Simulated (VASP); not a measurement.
# HfO2: convergence with the SCF solver and speed settings, part 2 of 4

A convergence test on HfO2: the SCF solver and speed settings. The series runs use PBE. The start is a cell from a database of measured crystal structures.

VASP 6.6.1; PBE; plane waves and PAW (Hf_pv, O).

Still holding for the runs below: Spin-orbit coupling is off here; with elements this heavy it splits and shifts levels by tenths of an eV or more.

So far. Step 3 (SCF solver: ALGO = Fast): Against the first of the series the energy stays within 0.01 meV an atom and the pressure within 0.01 GPa, after 18 cycles in 37 s. Step 4 (SCF solver: ALGO = VeryFast): Against the first of the series the energy stays within 0.01 meV an atom; the pressure moves by -0.01 GPa, after 22 cycles in 38 s.

## 5. SCF solver: ALGO = All

Input file INCAR:

```
SYSTEM = HfO2
PREC = Accurate
ENCUT = 520
EDIFF = 1E-06
NELM = 100
ISMEAR = -1
SIGMA = 0.05
LREAL = .FALSE.
ALGO = All
GGA = PE
NBANDS = 56
LASPH = .TRUE.
LORBIT = 11
LWAVE = .FALSE.
LCHARG = .FALSE.
KPAR = 8
ISIF = 2
```

Input file POSCAR:

```
HfO2
1.0
    5.1180000000      0.0000000000      0.0000000000
    0.0000000000      5.1857000000      0.0000000000
   -0.8586630598      0.0000000000      5.2138671406
Hf O
4 8
Direct
    0.2755000000      0.0397000000      0.2080000000
    0.7245000000      0.5397000000      0.2920000000
    0.7245000000      0.9603000000      0.7920000000
    0.2755000000      0.4603000000      0.7080000000
    0.4487000000      0.7581000000      0.4801000000
    0.5513000000      0.2581000000      0.0199000000
    0.5513000000      0.2419000000      0.5199000000
    0.4487000000      0.7419000000      0.9801000000
    0.0742000000      0.3316000000      0.3467000000
    0.9258000000      0.8316000000      0.1533000000
    0.9258000000      0.6684000000      0.6533000000
    0.0742000000      0.1684000000      0.8467000000
```

Input file KPOINTS:

```
Automatic mesh
0
Gamma
5 5 5
0 0 0
```

The projector-augmented-wave data sets are Hf_pv and O (PBE family, release 64).

Launch:

```console
> mpirun -np 8 vasp_std
```

The log of the run:

```text
[... set-up lines as in an earlier step ...]
 entering main loop
       N       E                     dE             d eps       ncg     rms           ort
DAV:   1     0.572090851607E+03    0.57209E+03   -0.52988E+04  2184   0.162E+03
DAV:   2    -0.108349377056E+03   -0.68044E+03   -0.65918E+03  2184   0.408E+02
DAV:   3    -0.143324472512E+03   -0.34975E+02   -0.34826E+02  2184   0.845E+01
DAV:   4    -0.143800353081E+03   -0.47588E+00   -0.47503E+00  2184   0.107E+01
DAV:   5    -0.143807688466E+03   -0.73354E-02   -0.73335E-02  2184   0.125E+00
SDA:   6    -0.820876684320E+02    0.61720E+02   -0.73335E-02  2184   0.199E+03   0.000E+00
 gam= 0.000 g(H,U,f)=  0.175E+03 0.240E+02 0.700E-11 ort(H,U,f) = 0.000E+00 0.000E+00 0.000E+00
 gam= 0.000 trial= 0.400  step=  0.3499 mean=  0.4000
CGA:   7    -0.116980526407E+03   -0.34893E+02   -0.34743E+02  2184   0.943E+01  -0.208E+01
 gam= 0.047 g(H,U,f)=  0.777E+01 0.166E+01 0.149E-12 ort(H,U,f) =-0.952E+01 0.744E+01 0.560E-12
 gam= 0.047 trial= 0.395  step=  0.8928 mean=  0.3950
[...]
gam= 0.289 trial= 0.579  step=  0.7273 mean=  0.5794
CGA:  16    -0.122028572413E+03   -0.81085E-04   -0.81680E-04  2184   0.675E-04  -0.804E-05
 gam= 0.296 g(H,U,f)=  0.643E-04 0.316E-05 0.280E-16 ort(H,U,f) =-0.651E-05-0.153E-05 0.102E-16
 gam= 0.296 trial= 0.594  step=  0.7292 mean=  0.5942
CGA:  17    -0.122028596008E+03   -0.23595E-04   -0.23729E-04  2184   0.205E-04  -0.198E-05
 gam= 0.304 g(H,U,f)=  0.192E-04 0.131E-05 0.541E-17 ort(H,U,f) =-0.986E-06-0.996E-06-0.164E-16
 gam= 0.304 trial= 0.608  step=  0.7815 mean=  0.6077
CGA:  18    -0.122028603756E+03   -0.77481E-05   -0.77824E-05  2184   0.557E-05  -0.394E-06
 gam= 0.271 g(H,U,f)=  0.536E-05 0.213E-06 0.579E-18 ort(H,U,f) =-0.550E-06 0.155E-06-0.147E-18
 gam= 0.271 trial= 0.625  step=  0.8232 mean=  0.6251
CGA:  19    -0.122028606019E+03   -0.22629E-05   -0.22483E-05  2184   0.150E-05   0.149E-06
 gam= 0.269 g(H,U,f)=  0.144E-05 0.522E-07 0.117E-17 ort(H,U,f) = 0.887E-07 0.606E-07-0.913E-18
 gam= 0.269 trial= 0.645  step=  0.6691 mean=  0.6449
CGA:  20    -0.122028606536E+03   -0.51758E-06   -0.51365E-06  2184   0.386E-06   0.323E-06
 gam= 0.258 g(H,U,f)=  0.362E-06 0.241E-07 0.905E-20 ort(H,U,f) = 0.290E-06 0.335E-07 0.360E-19
 gam= 0.258 trial= 0.647  step=  0.5141 mean=  0.6473
 final diagonalization occupied
   1 F= -.12202861E+03 E0= -.12202861E+03  d E =-.713618E-10
```

Elapsed: 35 s, on 8 MPI ranks of Intel Xeon 6975P-C (Granite Rapids), shared host; peak memory 5 GiB; 4 min of CPU time.

Parts of OUTCAR (step 5):

```text
  Total        2.3319694      1.7076256      2.8473159      0.0000000      0.0000000      0.2311477
  in kB       27.0001264     19.7713174     32.9669371      0.0000000      0.0000000      2.6762858
  external PRESSURE =      26.5794603 kB  Pullay stress =       0.0000000 kB

 POSITION                                       TOTAL-FORCE (eV/Angst)
 -----------------------------------------------------------------------------------
      1.23141      0.20587      1.08448         0.159339      0.017550      0.030196
      3.45726      2.79872      1.52245        -0.159339      0.017550     -0.030196
      3.02793      4.97983      4.12938        -0.159339     -0.017550     -0.030196
      0.80208      2.38698      3.69142         0.159339     -0.017550      0.030196
      1.88420      3.93128      2.50318        -0.114232     -0.031665     -0.078844
      2.80447      1.33843      0.10376         0.114232     -0.031665      0.078844
      2.37513      1.25442      2.71069         0.114232      0.031665      0.078844
      1.45487      3.84727      5.11011        -0.114232      0.031665     -0.078844
      0.08206      1.71958      1.80765        -0.403947      0.180179     -0.117945
      4.60661      4.31243      0.79929         0.403947      0.180179      0.117945
      4.17728      3.46612      3.40622         0.403947     -0.180179      0.117945
     -0.34727      0.87327      4.41458        -0.403947     -0.180179     -0.117945
 -----------------------------------------------------------------------------------
    total drift:                                0.000000     -0.000000      0.000000

  FREE ENERGIE OF THE ION-ELECTRON SYSTEM (eV)
  ---------------------------------------------------
  free  energy   TOTEN  =      -122.0286065365 eV

  energy  without entropy=     -122.0286065364  energy(sigma->0) =     -122.02860654

[... 2 parts as in an earlier step ...]

[... 1 further part left out ...]
[key lines of the parts left out:]
E-fermi :   4.1298
```

Against the first of the series the energy stays within 0.01 meV an atom and the pressure within 0.01 GPa, after 20 cycles in 35 s.

## 6. SCF solver: ALGO = Damped

Changes to INCAR since step 5:

```diff
@@ -8,3 +8,3 @@
 LREAL = .FALSE.
-ALGO = All
+ALGO = Damped
 GGA = PE
```

POSCAR is that of step 5.

KPOINTS is that of step 5.

Launch:

```console
> mpirun -np 8 vasp_std
```

The log of the run:

```text
[... set-up lines as in an earlier step ...]
 entering main loop
       N       E                     dE             d eps       ncg     rms           ort
DAV:   1     0.760840953007E+03    0.76084E+03   -0.50659E+04  2184   0.162E+03
DAV:   2    -0.749617549660E+01   -0.76834E+03   -0.73353E+03  2184   0.439E+02
DAV:   3    -0.122188149786E+03   -0.11469E+03   -0.11155E+03  2184   0.145E+02
DAV:   4    -0.139969299224E+03   -0.17781E+02   -0.17599E+02  2184   0.592E+01
[...]
DMP:  25    -0.122028604672E+03   -0.39728E-05   -0.15604E-05  2184   0.206E-05   0.481E-05
DMP:  26    -0.122028605829E+03   -0.11560E-05   -0.90137E-06  2184   0.158E-05   0.176E-05
DMP:  27    -0.122028606381E+03   -0.55224E-06   -0.23547E-06  2184   0.282E-06   0.803E-06
 final diagonalization occupied
   1 F= -.12202861E+03 E0= -.12202861E+03  d E =-.187977E-10
```

Elapsed: 34 s, on 8 MPI ranks; peak memory 5 GiB.

From OUTCAR (step 6):

```text
  Total        2.3343150      1.7098952      2.8491432      0.0000000      0.0000000      0.2307807
  in kB       27.0272846     19.7975953     32.9880943      0.0000000      0.0000000      2.6720370
  external PRESSURE =      26.6043248 kB  Pullay stress =       0.0000000 kB

 POSITION                                       TOTAL-FORCE (eV/Angst)
 -----------------------------------------------------------------------------------
      1.23141      0.20587      1.08448         0.159903      0.017545      0.030366
      3.45726      2.79872      1.52245        -0.159903      0.017545     -0.030366
      3.02793      4.97983      4.12938        -0.159903     -0.017545     -0.030366
      0.80208      2.38698      3.69142         0.159903     -0.017545      0.030366
      1.88420      3.93128      2.50318        -0.113970     -0.031574     -0.078757
      2.80447      1.33843      0.10376         0.113970     -0.031574      0.078757
      2.37513      1.25442      2.71069         0.113970      0.031574      0.078757
      1.45487      3.84727      5.11011        -0.113970      0.031574     -0.078757
      0.08206      1.71958      1.80765        -0.403747      0.180186     -0.117831
      4.60661      4.31243      0.79929         0.403747      0.180186      0.117831
      4.17728      3.46612      3.40622         0.403747     -0.180186      0.117831
     -0.34727      0.87327      4.41458        -0.403747     -0.180186     -0.117831
 -----------------------------------------------------------------------------------
    total drift:                                0.000000     -0.000000      0.000000

  FREE ENERGIE OF THE ION-ELECTRON SYSTEM (eV)
  ---------------------------------------------------
  free  energy   TOTEN  =      -122.0286063808 eV

  energy  without entropy=     -122.0286063808  energy(sigma->0) =     -122.02860638

[... 2 parts as in an earlier step ...]

[... 1 further part left out ...]
[key lines of the parts left out:]
E-fermi :   4.1995
```

Against the first of the series the energy stays within 0.01 meV an atom and the pressure within 0.01 GPa, after 27 cycles in 34 s.

## 7. SCF solver: AMIX = 0.1, BMIX = 0.01

Changes to INCAR since step 6:

```diff
@@ -8,3 +8,3 @@
 LREAL = .FALSE.
-ALGO = Damped
+ALGO = Normal
 GGA = PE
@@ -17 +17,3 @@
 ISIF = 2
+AMIX = 0.1
+BMIX = 0.01
```

POSCAR is that of step 6.

KPOINTS is that of step 6.

Launch:

```console
> mpirun -np 8 vasp_std
```

The log of the run:

```text
[... set-up lines as in an earlier step ...]
 entering main loop
       N       E                     dE             d eps       ncg     rms          rms(c)
[... 5 cycles as in an earlier step ...]
DAV:   6    -0.133068606800E+03    0.10739E+02   -0.82741E+00  5112   0.119E+01    0.103E+02
DAV:   7    -0.123435527771E+03    0.96331E+01   -0.96687E+01  4848   0.375E+01    0.863E+01
DAV:   8    -0.136480687000E+03   -0.13045E+02   -0.13256E+02  4688   0.427E+01    0.313E+01
DAV:   9    -0.121965335188E+03    0.14515E+02   -0.83166E+01  4696   0.356E+01    0.635E+00
[...]
DAV:  21    -0.122028606763E+03    0.47563E-05   -0.93017E-06  5256   0.149E-02    0.221E-01
DAV:  22    -0.122028606929E+03   -0.16673E-06   -0.13917E-05  5152   0.173E-02    0.109E-02
DAV:  23    -0.122028607234E+03   -0.30426E-06   -0.10124E-06  3288   0.490E-03
   1 F= -.12202861E+03 E0= -.12202861E+03  d E =-.130215E-10
```

Elapsed: 43 s, on 8 MPI ranks; peak memory 3.2 GiB.

Parts of OUTCAR (step 7):

```text
  Total        2.3359183      1.7133025      2.8534207      0.0000000      0.0000000      0.2310296
  in kB       27.0458480     19.8370458     33.0376201      0.0000000      0.0000000      2.6749190
  external PRESSURE =      26.6401713 kB  Pullay stress =       0.0000000 kB

 POSITION                                       TOTAL-FORCE (eV/Angst)
 -----------------------------------------------------------------------------------
      1.23141      0.20587      1.08448         0.159448      0.017549      0.030271
      3.45726      2.79872      1.52245        -0.159448      0.017549     -0.030271
      3.02793      4.97983      4.12938        -0.159448     -0.017549     -0.030271
      0.80208      2.38698      3.69142         0.159448     -0.017549      0.030271
      1.88420      3.93128      2.50318        -0.114089     -0.031597     -0.078714
      2.80447      1.33843      0.10376         0.114089     -0.031597      0.078714
      2.37513      1.25442      2.71069         0.114089      0.031597      0.078714
      1.45487      3.84727      5.11011        -0.114089      0.031597     -0.078714
      0.08206      1.71958      1.80765        -0.403926      0.180253     -0.117845
      4.60661      4.31243      0.79929         0.403926      0.180253      0.117845
      4.17728      3.46612      3.40622         0.403926     -0.180253      0.117845
     -0.34727      0.87327      4.41458        -0.403926     -0.180253     -0.117845
 -----------------------------------------------------------------------------------
    total drift:                                0.000000     -0.000000      0.000000

  FREE ENERGIE OF THE ION-ELECTRON SYSTEM (eV)
  ---------------------------------------------------
  free  energy   TOTEN  =      -122.0286072336 eV

  energy  without entropy=     -122.0286072336  energy(sigma->0) =     -122.02860723

[... 2 parts as in an earlier step ...]

[... 1 further part left out ...]
[key lines of the parts left out:]
E-fermi :   4.2181
```

Against the first of the series the energy stays within 0.01 meV an atom and the pressure within 0.01 GPa, after 23 cycles in 43 s.

## 8. SCF solver: AMIX = 0.8

Changes to INCAR since step 7:

```diff
@@ -17,3 +17,2 @@
 ISIF = 2
-AMIX = 0.1
-BMIX = 0.01
+AMIX = 0.8
```

POSCAR is that of step 7.

KPOINTS is that of step 7.

Launch:

```console
> mpirun -np 8 vasp_std
```

The log of the run:

```text
[... set-up lines as in an earlier step ...]
 entering main loop
       N       E                     dE             d eps       ncg     rms          rms(c)
[... 5 cycles as in an earlier step ...]
DAV:   6    -0.150447496075E+03   -0.66398E+01   -0.46965E+02  4696   0.826E+01    0.114E+02
DAV:   7    -0.121819576009E+03    0.28628E+02   -0.17366E+02  4568   0.470E+01    0.700E+01
DAV:   8    -0.124002874770E+03   -0.21833E+01   -0.15494E+01  5184   0.215E+01    0.328E+01
DAV:   9    -0.122104958638E+03    0.18979E+01   -0.96332E+00  5192   0.142E+01    0.532E+00
[...]
DAV:  16    -0.122028609818E+03    0.53643E-05   -0.10548E-05  5840   0.142E-02    0.267E-02
DAV:  17    -0.122028607284E+03    0.25343E-05   -0.54878E-06  4680   0.104E-02    0.204E-02
DAV:  18    -0.122028606720E+03    0.56382E-06   -0.25610E-06  4120   0.703E-03
   1 F= -.12202861E+03 E0= -.12202861E+03  d E =-.130714E-10
```

Elapsed: 32 s, on 8 MPI ranks; peak memory 3.2 GiB.

From OUTCAR (step 8):

```text
  Total        2.3308817      1.7066910      2.8465502      0.0000000      0.0000000      0.2309345
  in kB       26.9875334     19.7604964     32.9580718      0.0000000      0.0000000      2.6738179
  external PRESSURE =      26.5687005 kB  Pullay stress =       0.0000000 kB

 POSITION                                       TOTAL-FORCE (eV/Angst)
 -----------------------------------------------------------------------------------
      1.23141      0.20587      1.08448         0.159156      0.017583      0.030280
      3.45726      2.79872      1.52245        -0.159156      0.017583     -0.030280
      3.02793      4.97983      4.12938        -0.159156     -0.017583     -0.030280
      0.80208      2.38698      3.69142         0.159156     -0.017583      0.030280
      1.88420      3.93128      2.50318        -0.114340     -0.031540     -0.078809
      2.80447      1.33843      0.10376         0.114340     -0.031540      0.078809
      2.37513      1.25442      2.71069         0.114340      0.031540      0.078809
      1.45487      3.84727      5.11011        -0.114340      0.031540     -0.078809
      0.08206      1.71958      1.80765        -0.404119      0.180235     -0.117995
      4.60661      4.31243      0.79929         0.404119      0.180235      0.117995
      4.17728      3.46612      3.40622         0.404119     -0.180235      0.117995
     -0.34727      0.87327      4.41458        -0.404119     -0.180235     -0.117995
 -----------------------------------------------------------------------------------
    total drift:                                0.000000     -0.000000      0.000000

  FREE ENERGIE OF THE ION-ELECTRON SYSTEM (eV)
  ---------------------------------------------------
  free  energy   TOTEN  =      -122.0286067198 eV

  energy  without entropy=     -122.0286067198  energy(sigma->0) =     -122.02860672

[... 2 parts as in an earlier step ...]

[... 1 further part left out ...]
[key lines of the parts left out:]
E-fermi :   4.2184
```

Against the first of the series the energy stays within 0.01 meV an atom and the pressure within 0.01 GPa, after 18 cycles in 32 s.

## 9. SCF solver: IMIX = 1, AMIX = 0.2

Changes to INCAR since step 8:

```diff
@@ -17,2 +17,3 @@
 ISIF = 2
-AMIX = 0.8
+IMIX = 1
+AMIX = 0.2
```

POSCAR is that of step 8.

KPOINTS is that of step 8.

Launch:

```console
> mpirun -np 8 vasp_std
```

The log of the run:

```text
[... set-up lines as in an earlier step ...]
 entering main loop
       N       E                     dE             d eps       ncg     rms          rms(c)
[... 5 cycles as in an earlier step ...]
DAV:   6    -0.127328131736E+03    0.16480E+02   -0.26609E+01  5024   0.210E+01    0.974E+01
DAV:   7    -0.123361358822E+03    0.39668E+01   -0.88697E+00  5304   0.113E+01    0.901E+01
DAV:   8    -0.122475148678E+03    0.88621E+00   -0.17330E+00  5352   0.500E+00    0.777E+01
DAV:   9    -0.122220159307E+03    0.25499E+00   -0.28029E-01  5800   0.201E+00    0.645E+01
[...]
DAV:  39    -0.122028602147E+03   -0.16215E-05   -0.15662E-07  2816   0.198E-03    0.867E-02
DAV:  40    -0.122028603334E+03   -0.11875E-05   -0.11273E-07  2680   0.168E-03    0.693E-02
DAV:  41    -0.122028604205E+03   -0.87060E-06   -0.78996E-08  2616   0.138E-03
   1 F= -.12202860E+03 E0= -.12202860E+03  d E =-.135751E-10
```

Elapsed: 63 s, on 8 MPI ranks; peak memory 3 GiB; 8.3 min of CPU time.

From OUTCAR (step 9):

```text
  Total        2.3340796      1.7094541      2.8488190      0.0000000      0.0000000      0.2290217
  in kB       27.0245584     19.7924885     32.9843408      0.0000000      0.0000000      2.6516711
  external PRESSURE =      26.6004626 kB  Pullay stress =       0.0000000 kB

 POSITION                                       TOTAL-FORCE (eV/Angst)
 -----------------------------------------------------------------------------------
      1.23141      0.20587      1.08448         0.159361      0.017547      0.030381
      3.45726      2.79872      1.52245        -0.159361      0.017547     -0.030381
      3.02793      4.97983      4.12938        -0.159361     -0.017547     -0.030381
      0.80208      2.38698      3.69142         0.159361     -0.017547      0.030381
      1.88420      3.93128      2.50318        -0.114030     -0.031622     -0.078721
      2.80447      1.33843      0.10376         0.114030     -0.031622      0.078721
      2.37513      1.25442      2.71069         0.114030      0.031622      0.078721
      1.45487      3.84727      5.11011        -0.114030      0.031622     -0.078721
      0.08206      1.71958      1.80765        -0.403953      0.180294     -0.117754
      4.60661      4.31243      0.79929         0.403953      0.180294      0.117754
      4.17728      3.46612      3.40622         0.403953     -0.180294      0.117754
     -0.34727      0.87327      4.41458        -0.403953     -0.180294     -0.117754
 -----------------------------------------------------------------------------------
    total drift:                                0.000000     -0.000000      0.000000

  FREE ENERGIE OF THE ION-ELECTRON SYSTEM (eV)
  ---------------------------------------------------
  free  energy   TOTEN  =      -122.0286042050 eV

  energy  without entropy=     -122.0286042050  energy(sigma->0) =     -122.02860421

[... 2 parts as in an earlier step ...]

[... 1 further part left out ...]
[key lines of the parts left out:]
E-fermi :   4.2162
```

Against the first of the series the energy stays within 0.01 meV an atom and the pressure within 0.01 GPa, after 41 cycles in 63 s.

## 10. The SCF solver series as a table

This step: convergence of PBE results with the solver; plane waves and PAW (VASP 6.6.1).

Derived from the runs above.

Differences are taken from the run with ALGO = Normal. Results of the series, by row:

| setting | status | energy less the reference (meV/atom) | pressure (GPa) | largest force difference (meV/Å) | gap (eV) | SCF cycles | wall time (s) |
| --- | --- | --- | --- | --- | --- | --- | --- |
| ALGO = Normal | converged | 0 | 2.66 | 0 | 4.165 | 16 | 35 |
| ALGO = Fast | converged | 6.67e-6 | 2.664 | 0.068 | 4.165 | 18 | 37 |
| ALGO = VeryFast | converged | -7.50e-6 | 2.649 | 0.193 | 4.165 | 22 | 38 |
| ALGO = All | converged | 8.33e-6 | 2.658 | 0.146 | 4.165 | 20 | 35 |
| ALGO = Damped | converged | 2.17e-5 | 2.66 | 0.499 | 4.165 | 27 | 34 |
| AMIX = 0.1, BMIX = 0.01 | converged | -4.92e-5 | 2.664 | 0.071 | 4.165 | 23 | 43 |
| AMIX = 0.8 | converged | -6.67e-6 | 2.657 | 0.248 | 4.165 | 18 | 32 |
| IMIX = 1, AMIX = 0.2 | converged | 2.02e-4 | 2.66 | 0.114 | 4.164 | 41 | 63 |

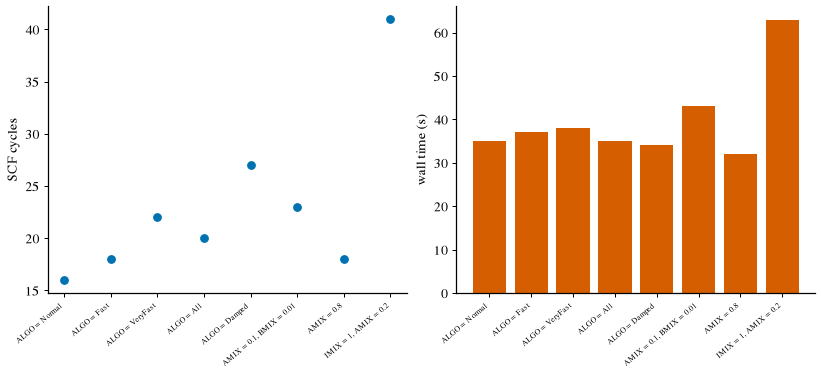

The SCF cycles and the wall time by setting.

[end of part 2 of 4]

[Lines on the potential files, build, host, timing and source positions are cut from VASP's logs without a mark.]

[Logs are printed without paths, hosts, clocks, repeated set-up lines and the standing remarks that a program may print on its own settings, such as how far it seeks lower states.]

[Hosts, paths, dates, database ids (printed as entryN), source tags and the programs' standing remarks are cut or masked in the printed files.]

[A measured line is paired with the nearest computed mode of its activity, which favours agreement.]

[In band tables of VASP the shares of atoms and orbitals are scaled to a sum of 1 inside the atoms' spheres.]
